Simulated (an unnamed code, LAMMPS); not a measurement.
## Site preference of a vacancy of O in amorphous 14HfO2-86SiO2 (mol %) (84 atoms)

Aim: make a vacancy of O at several sites of amorphous 14HfO2-86SiO2 (mol %) (84 atoms), relax each, and compare their energies.

Program: the unnamed code. Level of theory: Kohn-Sham DFT, PBE, PAW (set soft_2), plane waves. Results are calculated unless marked as measured.

## Step 1: The starting structure

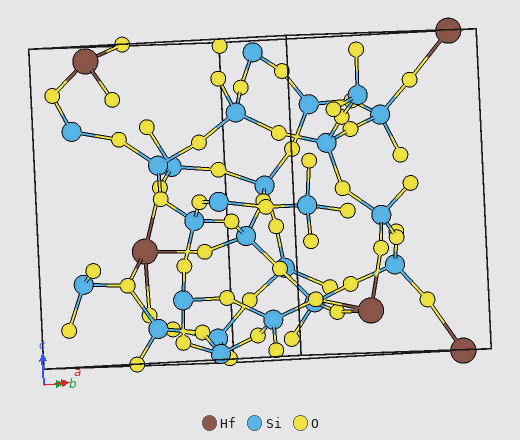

The starting structure, seen slightly off an axis (hafnium brown, silicon blue, oxygen yellow). Bonds to atoms that aren't drawn are left out. Some periodic images of atoms are drawn too.

The cell holds 84 atoms: 4 Hf, 24 Si and 56 O. Cell: a = 10.780 Å, b = 10.780 Å, c = 10.780 Å, α = 90.0°, β = 90.0°, γ = 90.0°. 84 atoms (4 Zr, 24 Si, 56 O) placed at random at 2.56 g/cm³, melted at 5000 K for 10 ps at fixed volume with the Morse and Coulomb pair potential with partial charges (Pedone, Malavasi, Menziani, Cormack and Segre, J. Phys. Chem. B 110, 11780 (2006)). Quenched from 5000 K to 300 K at 50 K/ps and fixed volume, held 5 ps, then minimised at fixed cell. Then Zr was replaced by Hf (the potential has no terms for the new elements, so the cell is a start for a DFT relaxation).

Limits known from the start: The quench rate of 50 K/ps is orders of magnitude faster than experiment, which tends to freeze in extra defects. The starting topology of bonds comes from the classical model, and needn't be the one that DFT or experiment would give. Only the Γ point is sampled, in a cell whose shortest periodic width is 11 Å. No spin–orbit coupling is included, so levels derived from the heavy atoms are approximate.

## Step 2: Single point at the start

The forces at the start show how far the geometry lies from a minimum of this functional.

input.yaml reads:

```yaml
crystal:
  lattice:
    - [10.7805, 0.0, 0.0]
    - [0.0, 10.7805, 0.0]
    - [0.0, 0.0, 10.7805]
  atoms:
    - { symbol: Hf, position: [0.09816, 0.42686, 0.35422] }
    - { symbol: Hf, position: [0.17304, 0.05995, 0.95324] }
    - { symbol: Hf, position: [0.90132, 0.5116, 0.13396] }
    - { symbol: Hf, position: [0.89874, 0.99011, 0.99866] }
    - { symbol: Si, position: [0.10204, 0.5837, 0.616] }
    - { symbol: Si, position: [0.66926, 0.05369, 0.49317] }
    - { symbol: Si, position: [0.74664, 0.8583, 0.27734] }
    - { symbol: Si, position: [0.48248, 0.09507, 0.19241] }
    - { symbol: Si, position: [0.33752, 0.74735, 0.54393] }
    - { symbol: Si, position: [0.45272, 0.45817, 0.77333] }
    - { symbol: Si, position: [0.46306, 0.30616, 0.02116] }
    - { symbol: Si, position: [0.40699, 0.90511, 0.79175] }
    - { symbol: Si, position: [0.374, 0.66847, 0.96039] }
    - { symbol: Si, position: [0.42615, 0.51783, 0.38713] }
    - { symbol: Si, position: [0.19866, 0.34232, 0.11005] }
    - { symbol: Si, position: [0.43822, 0.23336, 0.43952] }
    - { symbol: Si, position: [0.86951, 0.63252, 0.43152] }
    - { symbol: Si, position: [0.92405, 0.4645, 0.80742] }
    - { symbol: Si, position: [0.91814, 0.17964, 0.46968] }
    - { symbol: Si, position: [0.09055, 0.10791, 0.25766] }
    - { symbol: Si, position: [0.29037, 0.89731, 0.28572] }
    - { symbol: Si, position: [0.12669, 0.75097, 0.07463] }
    - { symbol: Si, position: [0.58978, 0.64009, 0.17023] }
    - { symbol: Si, position: [0.72441, 0.236, 0.11835] }
    - { symbol: Si, position: [0.23923, 0.32631, 0.61905] }
    - { symbol: Si, position: [0.69042, 0.89381, 0.74757] }
    - { symbol: Si, position: [0.69737, 0.59624, 0.66516] }
    - { symbol: Si, position: [0.00842, 0.19343, 0.73756] }
    - { symbol: O, position: [0.42687, 0.18538, 0.29973] }
    - { symbol: O, position: [0.9826, 0.10384, 0.35551] }
    - { symbol: O, position: [0.57347, 0.51542, 0.703] }
    - { symbol: O, position: [0.21218, 0.67921, 0.60011] }
    - { symbol: O, position: [0.91968, 0.47316, 0.94975] }
    - { symbol: O, position: [0.97698, 0.31206, 0.44687] }
    - { symbol: O, position: [0.51464, 0.56798, 0.28032] }
    - { symbol: O, position: [0.1546, 0.25178, 0.24884] }
    - { symbol: O, position: [0.72003, 0.57967, 0.13572] }
    - { symbol: O, position: [0.30694, 0.00983, 0.82843] }
    - { symbol: O, position: [0.01307, 0.09415, 0.8516] }
    - { symbol: O, position: [0.62856, 0.12809, 0.19268] }
    - { symbol: O, position: [0.53652, 0.13132, 0.49602] }
    - { symbol: O, position: [0.3148, 0.82875, 0.41594] }
    - { symbol: O, position: [0.60155, 0.31783, 0.07269] }
    - { symbol: O, position: [0.99106, 0.62928, 0.52621] }
    - { symbol: O, position: [0.69993, 0.97752, 0.61989] }
    - { symbol: O, position: [0.47324, 0.38076, 0.43357] }
    - { symbol: O, position: [0.82428, 0.32888, 0.17587] }
    - { symbol: O, position: [0.09158, 0.87905, 0.98824] }
    - { symbol: O, position: [0.96548, 0.137, 0.60738] }
    - { symbol: O, position: [0.8081, 0.53188, 0.7426] }
    - { symbol: O, position: [0.30455, 0.24298, 0.51329] }
    - { symbol: O, position: [0.15045, 0.24726, 0.70563] }
    - { symbol: O, position: [0.00546, 0.68079, 0.11004] }
    - { symbol: O, position: [0.21235, 0.81084, 0.18963] }
    - { symbol: O, position: [0.34463, 0.37531, 0.09215] }
    - { symbol: O, position: [0.93272, 0.53752, 0.32764] }
    - { symbol: O, position: [0.34732, 0.40033, 0.68541] }
    - { symbol: O, position: [0.4705, 0.3506, 0.88047] }
    - { symbol: O, position: [0.39391, 0.57025, 0.8514] }
    - { symbol: O, position: [0.75223, 0.59471, 0.52056] }
    - { symbol: O, position: [0.23239, 0.66529, 0.01044] }
    - { symbol: O, position: [0.38435, 0.80302, 0.89875] }
    - { symbol: O, position: [0.93478, 0.31923, 0.76543] }
    - { symbol: O, position: [0.28041, 0.49421, 0.34445] }
    - { symbol: O, position: [0.63229, 0.77566, 0.2231] }
    - { symbol: O, position: [0.82494, 0.91451, 0.16333] }
    - { symbol: O, position: [0.43025, 0.15652, 0.06043] }
    - { symbol: O, position: [0.41763, 0.62812, 0.49424] }
    - { symbol: O, position: [0.1982, 0.01574, 0.29793] }
    - { symbol: O, position: [0.77364, 0.15862, 0.47058] }
    - { symbol: O, position: [0.5526, 0.93359, 0.79682] }
    - { symbol: O, position: [0.48541, 0.65121, 0.05985] }
    - { symbol: O, position: [0.79437, 0.91624, 0.85148] }
    - { symbol: O, position: [0.79372, 0.1499, 0.0216] }
    - { symbol: O, position: [0.41283, 0.96381, 0.21868] }
    - { symbol: O, position: [0.15484, 0.44476, 0.55168] }
    - { symbol: O, position: [0.38516, 0.83619, 0.65456] }
    - { symbol: O, position: [0.83216, 0.75785, 0.36105] }
    - { symbol: O, position: [0.0473, 0.53684, 0.74332] }
    - { symbol: O, position: [0.68385, 0.74344, 0.70559] }
    - { symbol: O, position: [0.05189, 0.07201, 0.11607] }
    - { symbol: O, position: [0.6875, 0.95398, 0.38102] }
    - { symbol: O, position: [0.18101, 0.24646, 0.00175] }
    - { symbol: O, position: [0.0954, 0.43939, 0.1545] }
kpoints:
  mp_grid: { grid: [1, 1, 1] }
hamiltonian:
  xc: pbe
scf:
  occupations: { method: fermi_dirac, width: 0.025 }
output:
  forces: true
```

Command:

```sh
> dft run input.yaml --threads 4 --pin off --max-ram 8192MiB --backend cpu --events-out ev --progress --plain --runs-dir out
```

Numbers of over 12 decimals in the logs are rounded to 6 here.

The program printed:

```text
[...]
Pseudopotentials: kind: paw
Pseudopotential: Hf, paw, valence charge 26, recommended cutoff 420 eV (normal), Hf.paw
Pseudopotential: Si, paw, valence charge 4, recommended cutoff 420 eV (normal), Si.paw
Pseudopotential: O, paw, valence charge 6, recommended cutoff 420 eV (normal), O.paw
[...]
Crystal: 84 atoms, lattice volume = 1252.901 Å³
Basis set: ecut = 420 eV, 24405 PW (Γ), exchange–correlation on 150×150×150 points (8 copies of the dense FFT grid, shifted against one another)
Bands: 352, of which v1, the nominal top of the filled ones, is band 268 counted from 1 (267 counted from 0)
Symmetry: 1 space group operations
Space group: P1 (ITA 1), of the structure as read, at distance tolerance 1.1e-4 Å
k-points: 1
[...]
Initial density: superposition of atomic densities (neutral atoms: chi_scale 0, normalization atom), corrected by the library's trained network
Initial wavefunctions: pseudopotential atomic-orbital guess
[...]
SCF iter   1: F=—  HF=-110011.356207 eV  |F-HF|=—  |Δ(HF+E_count)|=         —  Δρ=2.71e-3  dr2=8.61e-2  ethr=1.77e-3  ⟨swp⟩=5.0  Hψ=1402  notcnv=0  defer=70
preconditioner: auto → Resta (q_TF=auto, 2.368 Å⁻¹)  ε∞=3.3  [insulator: Δε(μ)=3.064 eV  Ē_g=15.494 eV  σ=0.025 eV  W_gap=1.00  n_scr=256 (ndim 8)  ℏωp=23.6 eV  f_vac=0.232  D(μ)=0.00/eV (n_scr^D=0)  ε∞_Penn≈3.3]
SCF iter   2: F=—  HF=-110011.372704 eV  |F-HF|=—  |Δ(HF+E_count)|=   1.65e-2  Δρ=1.37e-3  dr2=1.66e-2  ethr=1.61e-5  ⟨swp⟩=2.0  Hψ=610  notcnv=0  defer=80
SCF iter   3: F=—  HF=-110011.375188 eV  |F-HF|=—  |Δ(HF+E_count)|=   2.48e-3  Δρ=5.86e-4  dr2=4.84e-3  ethr=3.10e-6  ⟨swp⟩=2.0  Hψ=477  notcnv=0  defer=39
automatic band count: iteration 3 solves 311 bands in place of 352: the levels show a gap, and the empty bands left out lie too high to hold charge; the band table lists the bands solved (type scf.n_extra_bands for more)
SCF iter   4: F=—  HF=-110011.375741 eV  |F-HF|=—  |Δ(HF+E_count)|=   5.52e-4  Δρ=1.75e-4  dr2=4.68e-4  ethr=9.04e-7  ⟨swp⟩=2.0  Hψ=477  notcnv=0  defer=39
SCF iter   5: F=—  HF=-110011.375756 eV  |F-HF|=—  |Δ(HF+E_count)|=   1.52e-5  Δρ=8.91e-5  dr2=1.18e-4  ethr=8.72e-8  ⟨swp⟩=2.0  Hψ=474  notcnv=0  defer=39
SCF iter   6: F=—  HF=-110011.375785 eV  |F-HF|=—  |Δ(HF+E_count)|=   2.88e-5  Δρ=3.78e-5  dr2=2.08e-5  ethr=2.20e-8  ⟨swp⟩=2.0  Hψ=540  notcnv=0  defer=39
SCF iter   7: F=—  HF=-110011.374005 eV  |F-HF|=—  |Δ(HF+E_count)|=   1.78e-3  Δρ=1.43e-5  dr2=2.73e-6  ethr=3.88e-9  ⟨swp⟩=2.0  Hψ=538  notcnv=0  defer=39
SCF iter   8: F=—  HF=-110011.374006 eV  |F-HF|=—  |Δ(HF+E_count)|=   6.21e-7  Δρ=8.27e-6  dr2=8.76e-7  ethr=5.10e-10  ⟨swp⟩=2.0  Hψ=538  notcnv=0  defer=39
SCF iter   9: F=-110011.374006 eV  HF=-110011.374006 eV  |F-HF|=2.46e-8  |Δ(HF+E_count)|=   1.34e-7  Δρ=2.31e-6  dr2=8.45e-8  ethr=1.87e-11  ⟨swp⟩=3.0  Hψ=1239  notcnv=0
SCF 1 converged in 9 iterations: F = -110011.374006 eV  dr2 = 8.45e-8
[...]
SCF converged after 9 iterations
Free energy (F): -110011.374006 eV
Harris-Foulkes:  -110011.374006 eV  (|F-HF|=2.46e-8)
Internal energy: -110011.374006 eV  (E = F + TS)
E sigma→0 (E₀):  -110011.374006 eV
Fermi energy:    4.564590 eV
--- Per-component energies (eV) ---
[...]
Σ components = -110011.374006   (vs F -110011.374006, Δ=0.00e0)
--- Forces (eV/Å), atoms counted from 1 ---
  atom   1  Hf     0.43719754    -0.95324705     0.64566416
  atom   2  Hf     0.74980017     0.70962551    -0.24122138
  atom   3  Hf    -2.17269489     0.25581853    -1.84050573
  atom   4  Hf    -3.36336802     0.10369464     1.74079751
[...]
atom  84  O     -0.78698498     1.55990624     0.19816014
  max |Σ_I F_I| component: 1.36e-4 eV/Å
```

Run time: 51 s. Hardware: 4 threads of AMD EPYC (Zen 3), shared host; peak memory 1.6 GiB.

The r.m.s. force at the start is 0.90 eV/Å.

## Step 3: Relaxation

With the cell held, the atoms are moved downhill towards a nearby minimum.

input.yaml reads:

```yaml
crystal:
  lattice:
    - [10.7805, 0.0, 0.0]
    - [0.0, 10.7805, 0.0]
    - [0.0, 0.0, 10.7805]
  atoms:
    [... the 84 atom lines of step 2 ...]
kpoints:
  mp_grid: { grid: [1, 1, 1] }
hamiltonian:
  xc: pbe
scf:
  occupations: { method: fermi_dirac, width: 0.025 }
output:
  forces: true
relax:
  f_tol: 0.05
  max_steps: 150
```

The program printed:

```text
[...]
Crystal: 84 atoms, lattice volume = 1252.901 Å³
Basis set: ecut = 420 eV, 24405 PW (Γ), exchange–correlation on 150×150×150 points (8 copies of the dense FFT grid, shifted against one another)
Bands: 352, of which v1, the nominal top of the filled ones, is band 268 counted from 1 (267 counted from 0)
Symmetry: 1 space group operations
[...]
k-points: 1
[...]
SCF iter   1: F=—  HF=-110011.356207 eV  |F-HF|=—  |Δ(HF+E_count)|=         —  Δρ=2.71e-3  dr2=8.61e-2  ethr=1.77e-3  ⟨swp⟩=5.0  Hψ=1402  notcnv=0  defer=70
[...]
SCF iter   5: F=—  HF=-110011.374004 eV  |F-HF|=—  |Δ(HF+E_count)|=   1.40e-5  Δρ=8.94e-5  dr2=1.18e-4  ethr=8.77e-8  ⟨swp⟩=2.0  Hψ=474  notcnv=0  defer=80
SCF iter   6: F=-110011.373996 eV  HF=-110011.374006 eV  |F-HF|=9.79e-6  |Δ(HF+E_count)|=   2.08e-6  Δρ=3.78e-5  dr2=2.08e-5  ethr=1.17e-8  ⟨swp⟩=2.0  Hψ=1097  notcnv=0
SCF 1 converged in 6 iterations: F = -110011.373996 eV  dr2 = 2.08e-5
[...]
relax step   1: F+E_penalty+E_count = -110011.37399582 eV  Δ(F+E_penalty+E_count) = +0.000e0 eV  max|allowed force component| = 3.363e0 eV/Å  Δτ_max = 0.0000 Å  (6 SCF iters, dr2 threshold 6.25e-5 eV, accepted)
[...]
relax step   2: F+E_penalty+E_count = -110013.22510173 eV  Δ(F+E_penalty+E_count) = -1.851e0 eV  max|allowed force component| = 1.820e0 eV/Å  Δτ_max = 0.1789 Å  (7 SCF iters, dr2 threshold 1.00e-4 eV, accepted)
[...]
relax step   3: F+E_penalty+E_count = -110014.13166118 eV  Δ(F+E_penalty+E_count) = -9.066e-1 eV  max|allowed force component| = 8.125e-1 eV/Å  Δτ_max = 0.1156 Å  (6 SCF iters, dr2 threshold 1.00e-4 eV, accepted)
relax step   4: F+E_penalty+E_count = -110014.77101942 eV  Δ(F+E_penalty+E_count) = -6.394e-1 eV  max|allowed force component| = 4.579e-1 eV/Å  Δτ_max = 0.2000 Å  (7 SCF iters, dr2 threshold 1.00e-4 eV, accepted)
relax step   5: F+E_penalty+E_count = -110014.87450814 eV  Δ(F+E_penalty+E_count) = -1.035e-1 eV  max|allowed force component| = 3.727e-1 eV/Å  Δτ_max = 0.2000 Å  (7 SCF iters, dr2 threshold 4.18e-5 eV, accepted)
relax step   6: F+E_penalty+E_count = -110014.91940523 eV  Δ(F+E_penalty+E_count) = -4.490e-2 eV  max|allowed force component| = 2.949e-1 eV/Å  Δτ_max = 0.1722 Å  (7 SCF iters, dr2 threshold 4.41e-5 eV, accepted)
relax step   7: F+E_penalty+E_count = -110014.95568040 eV  Δ(F+E_penalty+E_count) = -3.628e-2 eV  max|allowed force component| = 8.992e-2 eV/Å  Δτ_max = 0.1470 Å  (6 SCF iters, dr2 threshold 5.45e-5 eV, accepted)
[...]
relax step   8: F+E_penalty+E_count = -110014.96291904 eV  Δ(F+E_penalty+E_count) = -7.239e-3 eV  max|allowed force component| = 3.304e-2 eV/Å  Δτ_max = 0.0630 Å  (9 SCF iters, accepted)
SCF converged after 9 iterations
Free energy (F): -110014.962919 eV
[...]
Internal energy: -110014.962919 eV  (E = F + TS)
E sigma→0 (E₀):  -110014.962919 eV
Fermi energy:    4.803680 eV
[...]
Σ components = -110014.962919   (vs F -110014.962919, Δ=0.00e0)
--- Forces (eV/Å), atoms counted from 1 ---
  atom   1  Hf     0.00289094     0.00915422     0.00635498
  atom   2  Hf    -0.02339605     0.00447753    -0.00771572
  atom   3  Hf     0.00125265     0.02095837    -0.01037138
  atom   4  Hf     0.01761565    -0.00841797     0.00401050
[...]
atom  84  O      0.00633894    -0.00579141    -0.01411976
  max |Σ_I F_I| component: 6.52e-5 eV/Å
--- Relaxed structure (8 steps of the walk, 8 accepted, 0 SCFs on fresh bases) ---
  F+E_penalty+E_count = -110014.96291904 eV   max|allowed force component| = 3.304e-2 eV/Å
  atoms:
    - { symbol: Hf, position: [0.099338, 0.421089, 0.338013] }
    - { symbol: Hf, position: [0.162952, 0.041833, 0.929013] }
    - { symbol: Hf, position: [0.891818, 0.520805, 0.123559] }
    - { symbol: Hf, position: [0.854082, 0.996306, 1.020973] }
[...]
- { symbol: O, position: [0.094829, 0.430709, 0.144278] }
```

It took 7.4 min on 4 threads; peak memory 1.5 GiB.

The relaxation converged after 8 steps, 3.59 eV below its start, with a largest force component of 0.033 eV/Å.

[end of part 1 of 3]

[Logs are printed without paths, hosts, clocks, repeated set-up lines and the standing remarks that a program may print on its own settings, such as how far it seeks lower states.]

[Hosts, paths, dates, database ids (printed as entryN), source tags and the programs' standing remarks are cut or masked in the printed files.]
